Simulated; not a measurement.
# Relaxation around Ti on the Ga site in Ga₂O₃

Ti on the Ga site in Ga₂O₃, a crystal with space group C2/m: neutral, in a supercell of 120 atoms whose total spin moment was set to 1 μB. The atoms were relaxed with r²SCAN.

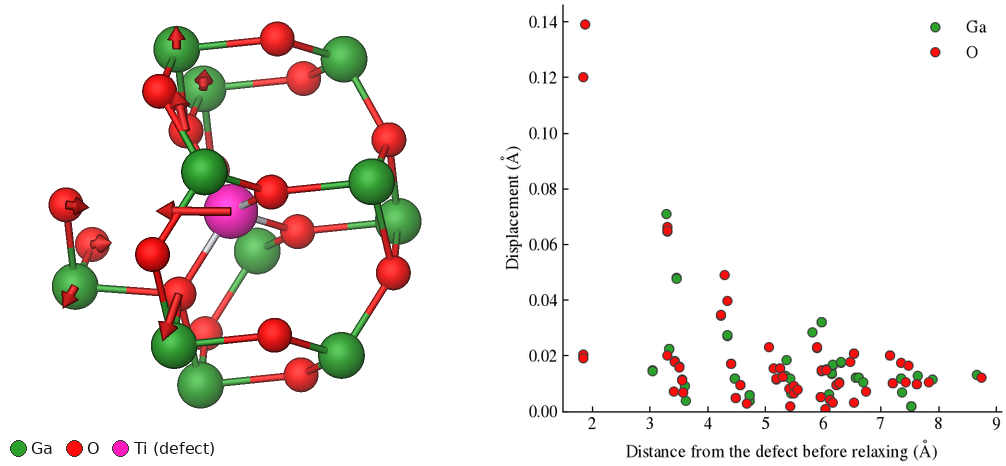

Left: the surroundings of the defect before relaxing, with arrows 7 times as long as the displacements. Right: how far each other atom moves.

The nearest neighbours of the Ti atom are four O. Their distance from it grows from 1.84 to 1.91 Å on average. Ti itself leaves the site's centre by 0.21 Å. The largest displacement of another atom is 0.14 Å; beyond 4.6 Å, half the shortest distance between a defect and its periodic image, no atom moves by more than 0.04 Å.

Measured cost: 27 s on 1 × NVIDIA H100 80GB HBM3 with 10 threads of AMD EPYC 7R13 (Zen 3), shared host (relaxation of atoms, r2SCAN, spin-polarised, TiGa47O72, 120 atoms, k-mesh 1×1×1, cutoff 500 eV).
